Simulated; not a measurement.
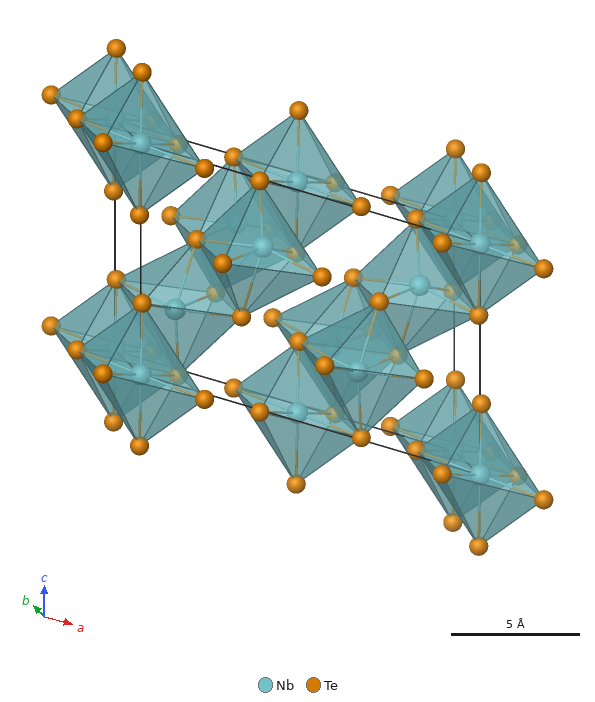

*The structure (polyhedral view of the cell 2 times as large as that of the calculation, set on its symmetry axes, seen slightly off an axis; polyhedra are completed across the faces of the cell). An atom can appear more than once, as a periodic image.*

**Single-point calculation, with input and output: NbTe2 (part 1 of 3)**

- system: NbTe2 (C2/m, 9 atoms in the cell)
- method: DFT r2SCAN+U, scalar-relativistic, plane waves, PAW, Ueff = 1 eV on Nb atom 1 d; Ueff = 1 eV on Nb atom 2 d; Ueff = 1 eV on Nb atom 3 d, spin-polarised

The structure derives from an entry of the Crystallography Open Database. It belongs to a series of runs on one base structure; here: random orbitals: pairs, high filling. Figures and captions count atoms from 1; the log counts them from 0 in places.

Input:
```yaml
crystal:
  lattice:
    - [7.36821421, -1.82099993, 0.0]
    - [7.36821421, 1.82099993, 0.0]
    - [-3.26999877, 0.0, 8.78621918]
  atoms:
    - { symbol: Nb, position: [0.6397, 0.6397, 0.2912], spin: 1.0 }
    - { symbol: Nb, position: [0.3603, 0.3603, 0.7088], spin: 1.0 }
    - { symbol: Nb, position: [0.0, 0.0, 0.0], spin: 1.0 }
    - { symbol: Te, position: [0.297, 0.297, 0.3792] }
    - { symbol: Te, position: [0.703, 0.703, 0.6208] }
    - { symbol: Te, position: [0.9961, 0.9961, 0.6902] }
    - { symbol: Te, position: [0.0039, 0.0039, 0.3098] }
    - { symbol: Te, position: [0.6497, 0.6497, 0.0096] }
    - { symbol: Te, position: [0.3503, 0.3503, 0.9904] }
basis:
  ecutwfc: 500
  ecutrho_ratio: 4
kpoints:
  mp_grid: { grid: [5, 5, 2] }
hamiltonian:
  xc: r2scan
  hubbard:
    sites:
      - { site: 0, l: d, u_eff: 1.0, starting_ns: [{ spin: up, occupation_matrix: s0up }, { spin: down, occupation_matrix: s0down }] }
      - { site: 1, l: d, u_eff: 1.0, starting_ns: [{ spin: up, occupation_matrix: s1up }, { spin: down, occupation_matrix: s1down }] }
      - { site: 2, l: d, u_eff: 1.0, starting_ns: [{ spin: up, occupation_matrix: s2up }, { spin: down, occupation_matrix: s2down }] }
    occupation_matrices:
      s0up:
        matrix:
          - [0.02, 0.0, 0.0, 0.0, 0.0]
          - [0.0, 0.97, 0.0, 0.0, 0.0]
          - [0.0, 0.0, 0.02, 0.0, 0.0]
          - [0.0, 0.0, 0.0, 0.02, 0.0]
          - [0.0, 0.0, 0.0, 0.0, 0.02]
      s0down:
        matrix:
          - [0.02, 0.0, 0.0, 0.0, 0.0]
          - [0.0, 0.02, 0.0, 0.0, 0.0]
          - [0.0, 0.0, 0.02, 0.0, 0.0]
          - [0.0, 0.0, 0.0, 0.02, 0.0]
          - [0.0, 0.0, 0.0, 0.0, 0.02]
      s1up:
        matrix:
          - [0.02, 0.0, 0.0, 0.0, 0.0]
          - [0.0, 0.97, 0.0, 0.0, 0.0]
          - [0.0, 0.0, 0.02, 0.0, 0.0]
          - [0.0, 0.0, 0.0, 0.02, 0.0]
          - [0.0, 0.0, 0.0, 0.0, 0.02]
      s1down:
        matrix:
          - [0.02, 0.0, 0.0, 0.0, 0.0]
          - [0.0, 0.02, 0.0, 0.0, 0.0]
          - [0.0, 0.0, 0.02, 0.0, 0.0]
          - [0.0, 0.0, 0.0, 0.02, 0.0]
          - [0.0, 0.0, 0.0, 0.0, 0.02]
      s2up:
        matrix:
          - [0.02, 0.0, 0.0, 0.0, 0.0]
          - [0.0, 0.97, 0.0, 0.0, 0.0]
          - [0.0, 0.0, 0.02, 0.0, 0.0]
          - [0.0, 0.0, 0.0, 0.02, 0.0]
          - [0.0, 0.0, 0.0, 0.0, 0.02]
      s2down:
        matrix:
          - [0.02, 0.0, 0.0, 0.0, 0.0]
          - [0.0, 0.02, 0.0, 0.0, 0.0]
          - [0.0, 0.0, 0.02, 0.0, 0.0]
          - [0.0, 0.0, 0.0, 0.02, 0.0]
          - [0.0, 0.0, 0.0, 0.0, 0.02]
    ns_hold: { iters: 12 }
scf:
  occupations: { method: gaussian, width: 0.05 }
  lower_state_search: "off"
  max_iter: 150
output:
  forces: true
  stress: true
  eigenvalues: true
  populations: true
  hubbard: { sites: [{ site: 0, l: d }, { site: 1, l: d }, { site: 2, l: d }] }
magnetization:
  spin_polarized: true
```

Machine: 8 threads of Arm Neoverse V1, 24 GiB of memory available, shared host.

Command:
```bash
dft run input.yaml --threads 8 --pin off --max-ram 12288MiB --backend cpu --events-out ev --progress --plain --runs-dir out
```

Log:
```
basis.fft_grid_basis auto: the FFT boxes are laid along the combinations [[1, -1, 0], [0, 1, 0], [0, 0, 1]] of the cell's own vectors, 3.642, 7.590 and 9.375 Å long. The dense box has 27×60×72 points. Along the cell's own vectors, as sized, it would have 60×60×72, 2.22 times as many. Of the 4 symmetry operations that the crystal satisfies within crystal.symmetry.tolerance (time reversal apart; of a slab, those that keep its plane) the dense box along the cell's own vectors carries 4, and the one as laid loses 2 of those. basis.fft_grid_basis: typed keeps the cell's own vectors: state it where this run's energies or levels are differenced outside the engine with another run's, or held beside a run that keeps those vectors.
Nb: projections on atomic orbitals take those of the free atom [Ar 3d10] 4s2 4p6 4d4 5s1, of charge +0.00 (hamiltonian.pseudopotentials.projection_atoms); the dataset's partial waves leave at most 4.9e-6 of an orbital's norm unspanned inside its sphere
Te: projections on atomic orbitals take those of the free atom [Kr] 4d10 5s2 5p4, of charge +0.00 (hamiltonian.pseudopotentials.projection_atoms); the dataset's partial waves leave at most 7.8e-6 of an orbital's norm unspanned inside its sphere
Engine: dft, aarch64-unknown-linux-gnu
Pseudopotentials: kind: paw
Pseudopotential: Nb, paw, valence charge 13, recommended cutoff 500 eV (meta_gga), Nb.paw
Pseudopotential: Te, paw, valence charge 16, recommended cutoff 500 eV (meta_gga), Te.paw
Functional definition: r2SCAN
  parameter k0 = 0.174
  parameter k1 = 0.065
  parameter a1 = 4.9479
  exchange = r2scan_x(k0 = k0, k1 = k1, a1 = a1)
  correlation = r2scan_c
Crystal: 9 atoms, lattice volume = 235.779 Å³
Basis set: ecut = 500 eV, 5995 PW (Γ), FFT grids on a1−a2, a2, a3, exchange–correlation on 108×240×288 points (64 copies of the dense FFT grid, shifted against one another)
Bands: 83, of which v1, the nominal top of the filled ones, is band 68 counted from 1 (67 counted from 0)
Symmetry: 4 space group operations
Space group: C2/m (ITA 12), of the structure as read, at distance tolerance 6.2e-5 Å
Magnetic group: BNS 12.58 (UNI 65), of the structure as read, at distance tolerance 6.2e-5 Å
k-points: 18 of 50
Non-local potential: Nb, projectors of the file, l = 0: 3, l = 1: 2, l = 2: 2, l = 3: 1
Non-local potential: Te, projectors of the file, l = 0: 2, l = 1: 2, l = 2: 2, l = 3: 2
PAW form: soft (Blöchl's): semilocal exchange-correlation on the pseudo side does not see the compensation charge
PAW frozen core: Nb, regenerated for the run's functional (the file was generated under x = pbe(κ = 0.804, μ = 0.2195149727645171), c = pbe(β = 0.06672455060314922))
PAW frozen core: Te, regenerated for the run's functional (the file was generated under x = pbe(κ = 0.804, μ = 0.2195149727645171), c = pbe(β = 0.06672455060314922))
PAW one-centre angular grid: Nb, 590 points (default); XC on 160 Gauss nodes
PAW one-centre angular grid: Te, 590 points (default); XC on 160 Gauss nodes
Initial density: superposition of atomic densities (chi_scale 0.1, normalization cell)
Starting moments: Σ|m| = 3 μB on 3 of 9 sites
Initial wavefunctions: pseudopotential atomic-orbital guess
Functional: x = r2scan, c = r2scan; τ floored in thin density (d = 2e-4 eV/Å³)
```

Time and hardware: the run behind this (9 atoms in its input) took 64 s of wall time on 8 threads of Arm Neoverse V1. The machine was shared, and the program was a development build.
